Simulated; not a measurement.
## Run report: HfO$_{2}$, field-gradient calculation

- system: HfO$_{2}$ (3 atoms in the cell)
- method: DFT, LDA, PAW with the program's default frozen-core files, scalar-relativistic, no spin polarisation

The structure derives from an entry of the Crystallography Open Database. It belongs to a series of runs on one base structure; here: equal xy, yz and zx shear strains of +2 %, PAW files. Figures and captions count atoms from 1; the log counts them from 0 in places.

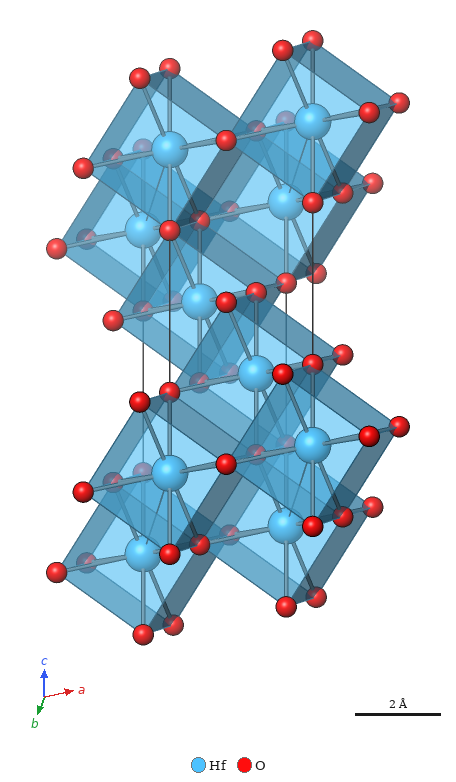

*The input geometry (polyhedral view of the cell 3 times as large as that of the calculation, set on its symmetry axes, seen at an oblique angle; polyhedra are completed across the faces of the cell). An atom can appear more than once, as a periodic image.*

### Input file
```yaml
crystal:
  lattice:
    - [0.05115, 2.583075, 2.583075]
    - [2.583075, 0.05115, 2.583075]
    - [2.583075, 2.583075, 0.05115]
  atoms:
    - { symbol: Hf, position: [0.0, 0.0, 0.0] }
    - { symbol: O, position: [0.25, 0.25, 0.25] }
    - { symbol: O, position: [0.75, 0.75, 0.75] }
kpoints:
  mp_grid: { grid: [8, 8, 8] }
scf:
  occupations: { method: fermi_dirac, width: 0.01 }
hamiltonian:
  xc: lda
  pseudopotentials: { kind: paw }
output:
  forces: true
  stress: true
  eigenvalues: true
  efg: { contact_densities: true }
  write_density: true
  write_potential: true
  elf: true
  volumetric_format: npy
```

Run on 1 thread of Arm Neoverse V2, 24 GiB of memory available, shared host.

Run as:
```bash
dft run input.yaml --threads 1 --pin off --max-ram 4096MiB --backend cpu --events-out ev --progress --plain --runs-dir out
```

### Log
```
Hf: output.efg is read without spin–orbit coupling, which moves field gradients at and beside such atoms by some per cent and up to a factor of two; PAW files take it under magnetization.noncollinear and magnetization.spin_orbit
Engine: dft, aarch64-unknown-linux-gnu
Pseudopotentials: kind: paw
Pseudopotential: Hf, paw, valence charge 26, recommended cutoff 420 eV (normal), Hf.paw
Pseudopotential: O, paw, valence charge 6, recommended cutoff 420 eV (normal), O.paw
Functional definition: SPW92
  exchange = slater_x
  correlation = pw_c
Crystal: 3 atoms, lattice volume = 33.446 Å³
Basis set: ecut = 420 eV, 635 PW (Γ)
Bands: 23, of which v1, the nominal top of the filled ones, is band 19 counted from 1 (18 counted from 0)
Symmetry: 12 space group operations
Space group: R-3m (ITA 166), of the structure as read, at distance tolerance 3.2e-5 Å
k-points: 65 of 512
Non-local potential: Hf, projectors of the file, l = 0: 3, l = 1: 2, l = 2: 2, l = 3: 3
Non-local potential: O, projectors of the file, l = 0: 2, l = 1: 2, l = 2: 1
PAW form: soft (Blöchl's): semilocal exchange-correlation on the pseudo side does not see the compensation charge
PAW frozen core: Hf, regenerated for the run's functional, and the local potential with it (the file was generated under x = pbe(κ = 0.804, μ = 0.2195149727645171), c = pbe(β = 0.06672455060314922))
PAW frozen core: O, regenerated for the run's functional, and the local potential with it (the file was generated under x = pbe(κ = 0.804, μ = 0.2195149727645171), c = pbe(β = 0.06672455060314922))
PAW one-centre angular grid: Hf, 590 points (default); XC on 64 Gauss nodes
PAW one-centre angular grid: O, 110 points (default); XC on 64 Gauss nodes
Initial density: superposition of atomic densities (neutral atoms: chi_scale 0, normalization atom), corrected by the library's trained network
Initial wavefunctions: pseudopotential atomic-orbital guess
Functional: x = slater, c = lda
SCF iter   1: F=—  HF=-16592.885105 eV  |F-HF|=—  |Δ(HF+E_count)|=         —  Δρ=1.87e-2  dr2=1.06e-1  ethr=1.77e-3  ⟨swp⟩=5.0  Hψ=5611  notcnv=0
preconditioner: auto → none  [insulator: Δε(μ)=3.278 eV  Ē_g=17.930 eV  σ=0.010 eV  W_gap=1.00  n_scr=14 (ndim 8)  ℏωp=38.5 eV  f_vac=0.066  D(μ)=0.00/eV (n_scr^D=0)  ε∞_Penn≈5.6]
SCF iter   2: F=—  HF=-16592.872273 eV  |F-HF|=—  |Δ(HF+E_count)|=   1.28e-2  Δρ=1.40e-2  dr2=4.96e-2  ethr=2.78e-4  ⟨swp⟩=2.0  Hψ=3240  notcnv=0
SCF iter   3: F=—  HF=-16592.858646 eV  |F-HF|=—  |Δ(HF+E_count)|=   1.36e-2  Δρ=2.35e-3  dr2=6.90e-4  ethr=1.30e-4  ⟨swp⟩=2.0  Hψ=2673  notcnv=0
SCF iter   4: F=—  HF=-16592.858459 eV  |F-HF|=—  |Δ(HF+E_count)|=   1.87e-4  Δρ=4.73e-4  dr2=2.73e-5  ethr=1.82e-6  ⟨swp⟩=2.7  Hψ=2828  notcnv=0
SCF iter   5: F=—  HF=-16592.858430 eV  |F-HF|=—  |Δ(HF+E_count)|=   2.90e-5  Δρ=1.15e-4  dr2=2.21e-6  ethr=7.18e-8  ⟨swp⟩=2.0  Hψ=2507  notcnv=0
SCF iter   6: F=—  HF=-16592.858429 eV  |F-HF|=—  |Δ(HF+E_count)|=   3.83e-7  Δρ=3.33e-5  dr2=3.55e-7  ethr=5.83e-9  ⟨swp⟩=2.0  Hψ=2726  notcnv=0
SCF iter   7: F=-16592.858429 eV  HF=-16592.858429 eV  |F-HF|=6.82e-9  |Δ(HF+E_count)|=   1.61e-7  Δρ=6.24e-6  dr2=9.60e-9  ethr=2.63e-10  ⟨swp⟩=8.2  Hψ=9975  notcnv=0
SCF 1 converged in 7 iterations: F = -16592.858429 eV  dr2 = 9.60e-9
  greatest PAW one-centre occupation: 0.999 electrons in one spin orbital (limit 2), on the Hf atom at site 0 (counted from 0), in its partial waves of l = 3
```

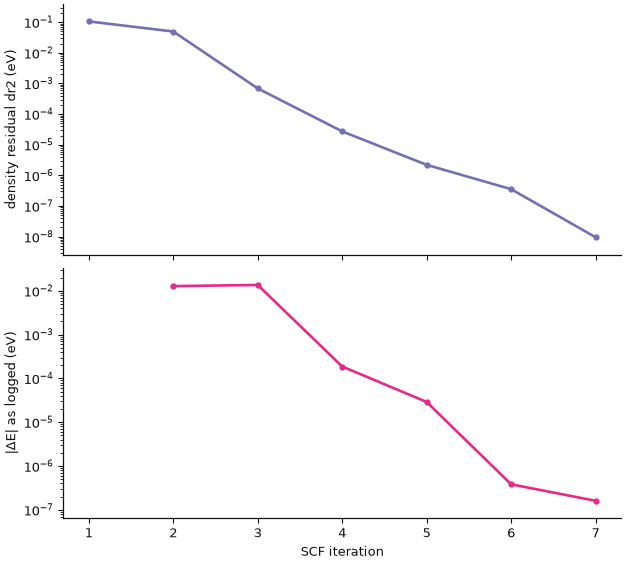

*Convergence of the self-consistent field: density residual dr2 and size of the energy change against the SCF iteration.*

The residual falls at every step.

```
SCF converged after 7 iterations
Free energy (F): -16592.858429 eV
Harris-Foulkes:  -16592.858429 eV  (|F-HF|=6.82e-9)
Internal energy: -16592.858429 eV  (E = F + TS)
E sigma→0 (E₀):  -16592.858429 eV
Fermi energy:    16.877478 eV
--- Per-component energies (eV) ---
  E_band       = 17.954779
  E_kinetic    = 766.710443
  E_local      = -5826.403297  (includes V_loc(G=0)·N_el)
  E_nonlocal   = -1132.323757
  E_hartree    = 2657.876053
  E_xc         = -441.597500
  E_vxc        = -451.907914  (∫ρ·V_xc dr)
  E_paw        = -6978.171132  (= ΣΔE_a)
  E_vpaw       = 1346.115302  (= ΣTr[D̂ρ^β])
  E_aug_tail   = 0.005065  (compensation charges beyond the density's cutoff)
  E_ewald      = -5641.605390
  E_core_change = 2.651086  (= ΣΔE_core)
  E_smearing   = -0.000000  (= −TS)
  E_closure    = 0.000000  (closes the sum)
  Σ components = -16592.858429   (vs F -16592.858429, Δ=0.00e0)
--- Forces (eV/Å), atoms counted from 1 ---
  atom   1  Hf     0.00000000     0.00000000     0.00000000
  atom   2  O     -0.08499479    -0.08499479    -0.08499479
  atom   3  O      0.08499479     0.08499479     0.08499479
  max |Σ_I F_I| component: 2.78e-17 eV/Å
--- Stress (GPa, compression-positive) ---
      -16.243949      -1.335865      -1.335865
       -1.335865     -16.243949      -1.335865
       -1.335865      -1.335865     -16.243949
  P = ⅓ Tr σ = -16.2439 GPa (-162.439 kbar)
--- PAW observables at the nuclei: V_zz in 10²¹ V/m², potentials from the cell's mean, atoms counted from 1 ---
  atom   1  Hf V_zz =    +7.788042   η = 0.0000   by run symmetry: allowed
            electrostatic potential = -14180.153214 V   contact ρ = 7500154.464516 e/Å³
  atom   2  O  V_zz =    +0.219821   η = 0.0000   by run symmetry: allowed
            electrostatic potential = -630.758174 V   contact ρ = 2124.217513 e/Å³
  atom   3  O  V_zz =    +0.219821   η = 0.0000   by run symmetry: allowed
            electrostatic potential = -630.758174 V   contact ρ = 2124.217513 e/Å³
--- Band table (eV; the first three rows and the last of 65) ---
  k-point 0: bands = ["-45.9616", "-14.5139", "-14.4964", "-14.4964", "-3.2451", "-0.3960", "4.0717", "4.0717", "4.0725", "4.1303", "4.1303", "4.1415", "4.3472", "9.7950", "9.8534", "9.8534", "14.4982", "14.4982", "14.5411", "18.7590", "18.7590", "20.5299", "24.9544"]
  k-point 1: bands = ["-45.9597", "-14.5621", "-14.5184", "-14.5044", "-3.0398", "-0.5404", "4.0748", "4.0752", "4.0758", "4.1251", "4.1296", "4.1368", "4.3005", "9.9547", "10.0078", "10.2737", "14.0245", "14.2113", "14.2341", "19.0452", "19.0592", "21.1366", "24.5843"]
  k-point 2: bands = ["-45.9550", "-14.7106", "-14.5338", "-14.5235", "-2.5510", "-0.8380", "4.0811", "4.0812", "4.0879", "4.1153", "4.1227", "4.1329", "4.2181", "10.3333", "10.3823", "11.2460", "13.0930", "13.6825", "13.7001", "19.4512", "19.5185", "21.7920", "24.0913"]
  k-point 64: bands = ["-45.9510", "-14.8795", "-14.5361", "-14.5361", "-2.0341", "-1.0639", "4.0810", "4.0810", "4.0977", "4.1111", "4.1111", "4.1423", "4.1663", "10.7999", "10.7999", "12.1380", "12.3798", "13.3436", "13.3436", "19.4072", "19.4072", "21.5309", "23.8151"]
```

### File rho_z.tsv
```
# z_ang	rho[e/angstrom^3]
# format = dft-planar-average/11
# lattice	0.051150000	2.583075000	2.583075000
# lattice	2.583075000	0.051150000	2.583075000
# lattice	2.583075000	2.583075000	0.051150000
# sites	3
# site	72	0.000000000	0.000000000	0.000000000
# site	8	1.304325000	1.304325000	1.304325000
# site	8	3.912975000	3.912975000	3.912975000
0.000000	2.561310e0
0.146135	2.449362e0
0.292270	2.158472e0
0.438405	1.790827e0
0.584540	1.442308e0
0.730676	1.162642e0
0.876811	9.540886e-1
1.022946	7.924304e-1
1.169081	6.511074e-1
1.315216	5.182674e-1
1.461351	4.021106e-1
1.607486	3.198386e-1
1.753621	2.797806e-1
1.899756	2.797806e-1
2.045892	3.198386e-1
2.192027	4.021106e-1
2.338162	5.182674e-1
2.484297	6.511074e-1
2.630432	7.924304e-1
2.776567	9.540886e-1
2.922702	1.162642e0
3.068837	1.442308e0
3.214972	1.790827e0
3.361108	2.158472e0
3.507243	2.449362e0
```

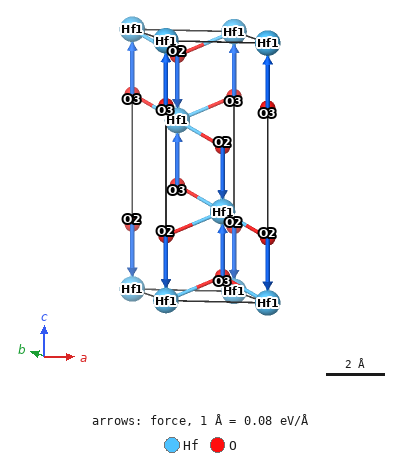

*Forces on the atoms as blue arrows (ball-and-stick view of the cell 3 times as large as that of the calculation, set on its symmetry axes, seen slightly off an axis; atoms are numbered from 1 in the order of the input).*

The largest act on O2, O3 (0.15 eV/Å). The geometry is not a stationary point of this energy.

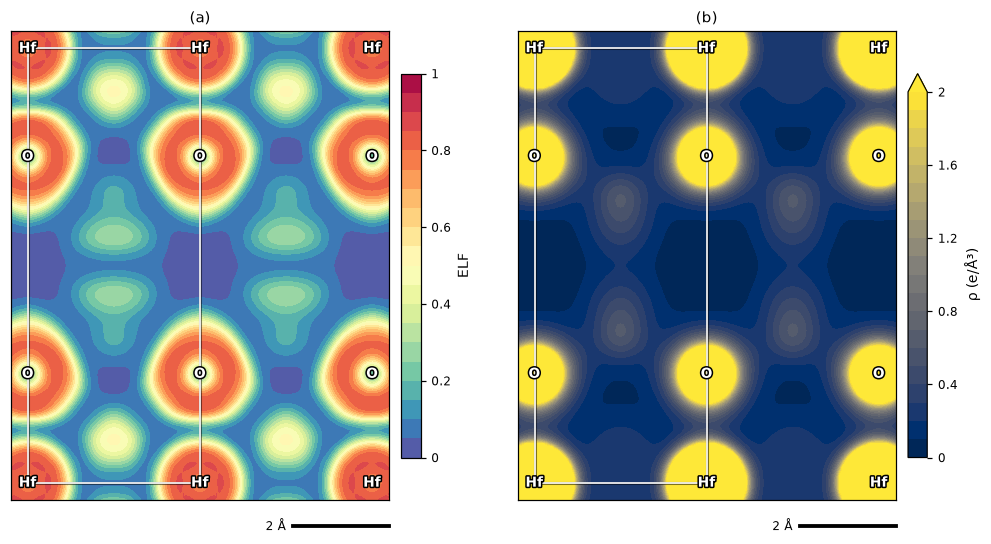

*(a) ELF; (b) valence charge density (pseudo) on the (100) plane of the conventional cell.*

Atoms in the plane: Hf and O. Hf–O (2.26 Å): the density is about 0.49 e/Å³ at the midpoint; the ELF peaks at about 0.85 in the valence shell of O, 0.6 Å from its nucleus, and drops to about 0.15 between the two atoms. Away from the nuclei the density in this plane falls to 0.02 e/Å³ at its lowest. The strong features right at Hf lie inside the PAW spheres (semicore, d or f shells) and say nothing about bonding. Core electrons are frozen (PAW), so the fields are smoothed inside the atomic spheres.

### Summary

```json
{"quantity": "outcome", "value": "converged"}
{"quantity": "space group (tolerance 0.01 Å)", "value": "R-3m (166)"}
{"quantity": "electrons treated", "value": "38"}
{"quantity": "free energy", "value": "−16592.8584 eV"}
{"quantity": "Fermi energy", "value": "16.877 eV"}
{"quantity": "gap on the k-point mesh", "value": "3.52 eV"}
{"quantity": "pressure", "value": "−16.24 GPa"}
{"quantity": "field gradient V_zz (10²¹ V/m²)", "value": "Hf 7.79, O 0.22, O 0.22"}
{"quantity": "largest force (length of the vector)", "value": "0.147 eV/Å"}
{"quantity": "wall time", "value": "4.5 s"}
{"quantity": "peak memory", "value": "0.4 GiB"}
```

The program warns: the field gradients leave out spin–orbit coupling. Spin–orbit coupling is left out, which matters for Hf. The cell is under a tension of 16.2 GPa at this level, so it is not at its equilibrium volume.
